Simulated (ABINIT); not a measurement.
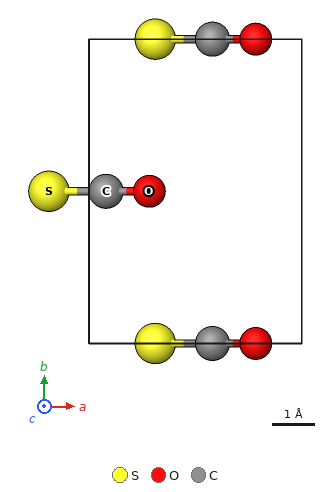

The structure as given in the input (ball-and-stick view of the cell 2 times as large as that of the calculation, set on its symmetry axes, along the c axis).

**CSO: oneshot calculation (part 1 of 3)**

System: CSO (Cm, 3 atoms in the cell).
Method: Kohn-Sham DFT of a periodic cell, PBE, PseudoDojo NC SR PBE v0.4.1 standard, no spin polarisation (ABINIT 10.8.3).

The structure derives from a Materials Project entry.

## What the program printed
```
.Version 10.8.3 of ABINIT
 DATASET    1 : space group Cm (#  8); Bravais mC (1-face-center monocl.)
================================================================================
 Values of the parameters that define the memory need for DATASET  1.
     intxc =       0    ionmov =       0      iscf =       7    lmnmax =       6
     lnmax =       6     mgfft =      48  mpssoang =       3    mqgrid =    3001
     natom =       3  nloc_mem =       1    nspden =       1   nspinor =       1
    nsppol =       1      nsym =       2    n1xccc =    2501    ntypat =       3
    occopt =       1   xclevel =       2
       mpw =        5232          nfft =      103680          nkpt =          24
================================================================================
================================================================================

 DATASET    2 : space group Cm (#  8); Bravais mC (1-face-center monocl.)
================================================================================
 Values of the parameters that define the memory need for DATASET  2.
     intxc =       0    ionmov =       0      iscf =      -2    lmnmax =       6
     lnmax =       6     mgfft =      48  mpssoang =       3    mqgrid =    3001
     natom =       3  nloc_mem =       1    nspden =       1   nspinor =       1
    nsppol =       1      nsym =       2    n1xccc =    2501    ntypat =       3
    occopt =       1   xclevel =       2
       mpw =        5232          nfft =      103680          nkpt =          24
================================================================================
================================================================================

 DATASET    3 : space group Cm (#  8); Bravais mC (1-face-center monocl.)
================================================================================
 Values of the parameters that define the memory need for DATASET  3.
     intxc =       0    ionmov =       0      iscf =       7    lmnmax =       6
     lnmax =       6     mgfft =      48  mpssoang =       3    mqgrid =    3001
     natom =       3  nloc_mem =       1    nspden =       1   nspinor =       1
    nsppol =       1      nsym =       2    n1xccc =    2501    ntypat =       3
    occopt =       1   xclevel =       0
       mpw =        5232          nfft =      103680          nkpt =          24
================================================================================
================================================================================

--------------------------------------------------------------------------------
------------- Echo of variables that govern the present computation ------------
--------------------------------------------------------------------------------
 -outvars: echo values of preprocessed input variables --------
            acell      8.4352724211E+00  8.4352724211E+00  8.0218336404E+00 Bohr
              amu      3.20660000E+01  1.59994000E+01  1.20110000E+01
          chkprim           0
      chksymtnons           0
           diemac      6.00000000E+00
             ecut      3.50000000E+01 Hartree
         ecutsigx1     0.00000000E+00 Hartree
         ecutsigx2     0.00000000E+00 Hartree
         ecutsigx3     3.50000000E+01 Hartree
          ecutwfn1     0.00000000E+00 Hartree
          ecutwfn2     0.00000000E+00 Hartree
          ecutwfn3     3.50000000E+01 Hartree
            fftgw1         21
            fftgw2         21
            fftgw3          1
           getden1          0
           getden2          1
           getden3          1
           getwfk1          0
           getwfk2          0
           getwfk3          2
        gwcalctyp1          0
        gwcalctyp2          0
        gwcalctyp3          5
       gw_qprange1          0
       gw_qprange2          0
       gw_qprange3          2
             iscf1          7
             iscf2         -2
             iscf3          7
              ixc          11
        ixc_sigma1          1
        ixc_sigma2          1
        ixc_sigma3         40
           jdtset        1    2    3
                       outvar_i_n : Printing only first  50 k-points.
         kptrlatt        4    0    0      0    4    0      0    0    4
          kptrlen      3.20873346E+01
            natom           3
            nband1          8
            nband2         20
            nband3         16
          nbandhf           8
           nbdbuf1          0
           nbdbuf2          4
           nbdbuf3          0
           ndtset           3
            ngfft          48      48      45
             nkpt          24
           nkpthf          64
          npwsigx1          0
          npwsigx2          0
          npwsigx3       5229
            nstep1         80
            nstep2        120
            nstep3         80
             nsym           2
           ntypat           3
        optdriver1          0
        optdriver2          0
        optdriver3          4
           prtden1          1
           prtden2          0
           prtden3          1
        prtebands           0
           prteig           0
            prtwf1          0
            prtwf2          1
            prtwf3          1
            rprim      5.8262978670E-01 -8.1273767700E-01  0.0000000000E+00
                       5.8262978670E-01  8.1273767700E-01  0.0000000000E+00
                      -2.1931595750E-01  0.0000000000E+00  9.7565388880E-01
          spgroup           8
           tolsym      1.00000000E-06
           tolvrs1     1.00000000E-12
           tolvrs2     0.00000000E+00
           tolvrs3     0.00000000E+00
           tolwfr1     0.00000000E+00
           tolwfr2     1.00000000E-12
           tolwfr3     0.00000000E+00
            typat      1  2  3
          usefock1          0
          usefock2          0
          usefock3          1
           xangst      6.9159455885E-01  1.1412506673E-17  4.1354312735E+00
                       3.6702696841E+00 -1.3146396852E-16  1.8075243842E+00
                       2.7876368028E+00  1.0316357140E-17  1.0285513639E+00
            xcart      1.3069243064E+00  2.1566512023E-17  7.8148325195E+00
                       6.9358045111E+00 -2.4843089593E-16  3.4157260521E+00
                       5.2678700958E+00  1.9495089612E-17  1.9436803842E+00
             xred      3.1168200000E-01  3.1168200000E-01  9.9850500000E-01
                       7.8374200000E-01  7.8374200000E-01  4.3642900000E-01
                       5.8038700000E-01  5.8038700000E-01  2.4834500000E-01
            znucl       16.00000    8.00000    6.00000

================================================================================

 chkinp: Checking input parameters for consistency, jdtset=   1.

 chkinp: Checking input parameters for consistency, jdtset=   2.

 chkinp: Checking input parameters for consistency, jdtset=   3.

================================================================================
== DATASET  1 ==================================================================

--- !DatasetInfo
iteration_state: {dtset: 1, }
dimensions: {natom: 3, nkpt: 24, mband: 8, nsppol: 1, nspinor: 1, nspden: 1, mpw: 5232, }
cutoff_energies: {ecut:  35.0, pawecutdg:  -1.0, }
electrons: {nelect:   1.60000000E+01, charge:   0.00000000E+00, occopt:   1.00000000E+00, tsmear:   1.00000000E-02, }
meta: {optdriver: 0, ionmov: 0, optcell: 0, iscf: 7, paral_kgb: 0, }
...

 Exchange-correlation functional for the present dataset will be:
  GGA: Perdew-Burke-Ernzerhof functional - ixc=11
  J.P.Perdew, K.Burke, M.Ernzerhof, PRL 77, 3865 (1996)

 Real(R)+Recip(G) space primitive vectors, cartesian coordinates (Bohr,Bohr^-1):
 R(1)=  4.9146410 -6.8556637  0.0000000  G(1)=  0.1017368 -0.0729324  0.0228693
 R(2)=  4.9146410  6.8556637  0.0000000  G(2)=  0.1017368  0.0729324  0.0228693
 R(3)= -1.7593161  0.0000000  7.8265332  G(3)=  0.0000000  0.0000000  0.1277705
 Unit cell volume ucvol=  5.2740073E+02 bohr^3
 Angles (23,13,12)=  9.73413263E+01  9.73413263E+01  1.08728558E+02 degrees

 getcut: wavevector=  0.0000  0.0000  0.0000  ngfft=  48  48  45
         ecut(hartree)=     35.000   => boxcut(ratio)=   2.05960

--- Pseudopotential description ------------------------------------------------
- pspini: atom type   1  psp file is ./S.upf
  16.00000   6.00000  171031                  znucl, zion, pspdat
12 -101130 2 -1 1146                          pspcod,pspxc,lmax,lloc,mmax
     nproj     2     2     2

- pspini: atom type   2  psp file is ./O.upf
   8.00000   6.00000  171031                  znucl, zion, pspdat
12 -101130 2 -1 936                           pspcod,pspxc,lmax,lloc,mmax
     nproj     2     2     1

- pspini: atom type   3  psp file is ./C.upf
   6.00000   4.00000  171031                  znucl, zion, pspdat
12 -101130 1 -1 1248                          pspcod,pspxc,lmax,lloc,mmax
     nproj     2     2     0

   3.12434199E+02                                ecore*ucvol(ha*bohr**3)
--------------------------------------------------------------------------------

================================================================================

--- !BeginCycle
iteration_state: {dtset: 1, }
solver: {iscf: 7, nstep: 80, nline: 4, wfoptalg: 0, }
tolerances: {tolvrs: 1.00E-12, }
...

     iter   Etot(hartree)      deltaE(h)  residm     vres2
 ETOT  1  -33.412557520419    -3.341E+01 1.122E-01 2.075E+02
 ETOT  2  -33.509525646264    -9.697E-02 1.325E-04 4.274E+02
 ETOT  3  -33.574197006795    -6.467E-02 1.007E-03 1.489E+01
 ETOT  4  -33.571713365321     2.484E-03 7.622E-05 2.512E+01
 ETOT  5  -33.575395143322    -3.682E-03 1.349E-04 2.766E+00
 ETOT  6  -33.575802835210    -4.077E-04 1.377E-05 8.845E-02
 ETOT  7  -33.575818188611    -1.535E-05 2.496E-07 1.048E-02
 ETOT  8  -33.575819964707    -1.776E-06 2.945E-08 1.817E-04
 ETOT  9  -33.575819974922    -1.022E-08 2.613E-10 3.469E-05
 ETOT 10  -33.575819981089    -6.168E-09 1.403E-10 8.692E-07
 ETOT 11  -33.575819981225    -1.354E-10 4.377E-12 2.290E-08
 ETOT 12  -33.575819981229    -3.716E-12 1.836E-13 6.728E-09
 ETOT 13  -33.575819981230    -1.037E-12 2.457E-14 8.875E-11
 ETOT 14  -33.575819981230    -5.542E-13 9.498E-16 3.360E-11
 ETOT 15  -33.575819981230    -2.913E-13 1.107E-16 3.245E-12
 ETOT 16  -33.575819981229     1.123E-12 1.514E-17 1.486E-13

 At SCF step   16       vres2   =  1.49E-13 < tolvrs=  1.00E-12 =>converged.

 Cartesian components of stress tensor (hartree/bohr^3)
  sigma(1 1)=  2.55195048E-05  sigma(3 2)=  0.00000000E+00
  sigma(2 2)=  1.41411263E-05  sigma(3 1)=  2.39900109E-05
  sigma(3 3)=  2.49351361E-05  sigma(2 1)=  0.00000000E+00

--- !ResultsGS
iteration_state: {dtset: 1, }
comment   : Summary of ground state results
lattice_vectors:
- [  4.9146410,  -6.8556637,   0.0000000, ]
- [  4.9146410,   6.8556637,   0.0000000, ]
- [ -1.7593161,   0.0000000,   7.8265332, ]
lattice_lengths: [   8.43527,    8.43527,    8.02183, ]
lattice_angles: [ 97.341,  97.341, 108.729, ] # degrees, (23, 13, 12)
lattice_volume:   5.2740073E+02
convergence: {deltae:  1.123E-12, res2:  1.486E-13, residm:  1.514E-17, diffor: null, }
etotal    :  -3.35758200E+01
entropy   :   0.00000000E+00
fermie    :  -1.06453739E-01
cartesian_stress_tensor: # hartree/bohr^3
- [  2.55195048E-05,   0.00000000E+00,   2.39900109E-05, ]
- [  0.00000000E+00,   1.41411263E-05,   0.00000000E+00, ]
- [  2.39900109E-05,   0.00000000E+00,   2.49351361E-05, ]
pressure_GPa:  -6.3349E-01
xred      :
- [  3.1168E-01,   3.1168E-01,   9.9850E-01,  S]
- [  7.8374E-01,   7.8374E-01,   4.3643E-01,  O]
- [  5.8039E-01,   5.8039E-01,   2.4834E-01,  C]
cartesian_forces: # hartree/bohr
- [ -3.12679052E-03,  -1.90732825E-19,  -2.81265262E-03, ]
- [ -1.31725291E-02,   2.19365730E-19,  -1.13168687E-02, ]
- [  1.62993197E-02,  -2.86329048E-20,   1.41295213E-02, ]
force_length_stats: {min:   4.20569064E-03, max:   2.15710731E-02, mean:   1.43810084E-02, }
...

 Integrated electronic density in atomic spheres:
 ------------------------------------------------
 Atom  Sphere_radius  Integrated_density
    1        2.00000          4.04486164
    2        2.00000          6.51694425
    3        2.00000          5.07132650
================================================================================

 ----iterations are completed or convergence reached----

 Mean square residual over all n,k,spin=   67.326E-19; max=  15.141E-18
 reduced coordinates (array xred) for    3 atoms
       0.311682000000      0.311682000000      0.998505000000
       0.783742000000      0.783742000000      0.436429000000
       0.580387000000      0.580387000000      0.248345000000
 rms dE/dt=  6.0504E-02; max dE/dt=  6.5286E-02; dE/dt below (all hartree)
    1       0.015321717280      0.015321717280      0.016401523066
    2       0.064692915864      0.064692915864      0.065286422239
    3      -0.080150639762     -0.080150639762     -0.082020294359

 cartesian coordinates (angstrom) at end:
    1      0.69159455885191     0.00000000000000     4.13543127353502
    2      3.67026968406352    -0.00000000000000     1.80752438423204
    3      2.78763680279611     0.00000000000000     1.02855136391511

 cartesian forces (hartree/bohr) at end:
    1     -0.00312679052424    -0.00000000000000    -0.00281265262033
    2     -0.01317252913866     0.00000000000000    -0.01131686866660
    3      0.01629931966289    -0.00000000000000     0.01412952128693
 frms,max,avg= 9.3368212E-03 1.6299320E-02   9.225E-06  0.000E+00  1.623E-05 h/b

 cartesian forces (eV/Angstrom) at end:
    1     -0.16078603343059    -0.00000000000000    -0.14463241292822
    2     -0.67735868266121     0.00000000000000    -0.58193678458944
    3      0.83814471609181    -0.00000000000000     0.72656919751766
 frms,max,avg= 4.8011865E-01 8.3814472E-01   4.743E-04  0.000E+00  8.345E-04 e/A
 length scales=  8.435272421145  8.435272421145  8.021833640447 bohr
              =  4.463753930000  4.463753930000  4.244971549300 angstroms
 Fermi (or HOMO) energy (hartree) =  -0.10645   Average Vxc (hartree)=  -0.24466
 Eigenvalues (hartree) for nkpt=  24  k points:
 kpt#   1, nband=  8, wtk=  0.01563, kpt=  0.0000  0.0000  0.0000 (reduced coord)
  -0.88160   -0.59721   -0.34520   -0.25936   -0.25686   -0.25405   -0.11288   -0.10884
 prteigrs : prtvol=0 or 1, do not print more k-points.
```

Time and hardware: the ABINIT run behind this (3 atoms in its input) took 2.7 min (wall time) on one thread of Arm Neoverse V1. Command: `abinit run.abi > log 2>&1`. The host was shared with other jobs.
